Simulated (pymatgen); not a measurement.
# Diffraction lines of PbF₂

PbF₂ (space group Pnma, No. 62), a = 6.427 Å, b = 3.891 Å and c = 7.636 Å. This is a computed pattern, not a measured one: kinematic X-ray intensities for Cu Kα₁ radiation (1.5406 Å) from 10° to 45°, with the atoms at rest and neutral spherical atoms. Lines under 0.5 % of the strongest are left out.

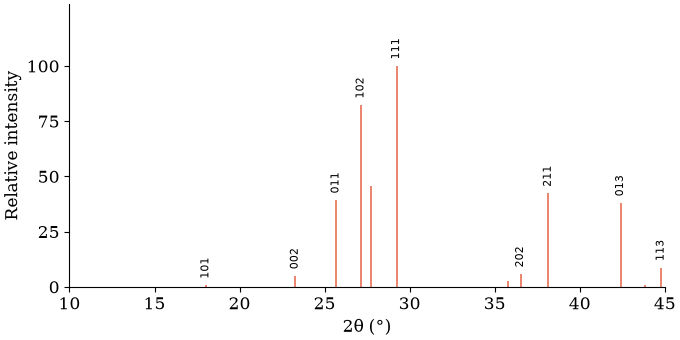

The strongest line is (111) at 2θ = 29.25°, which by Bragg's law belongs to a spacing of 3.051 Å. The next strongest, (102) at 27.14°, reaches 82 % of it. The first line, (101) at 18.03°, comes from the widest-spaced planes that reflect noticeably, 4.917 Å apart. Six lines reach a fifth of the strongest: (011), (102), (200), (111), (211) and (013).

Measured cost: 1.2 s on 1 thread of Arm Neoverse V2, shared host (pymatgen, X-ray powder pattern, PbF2).
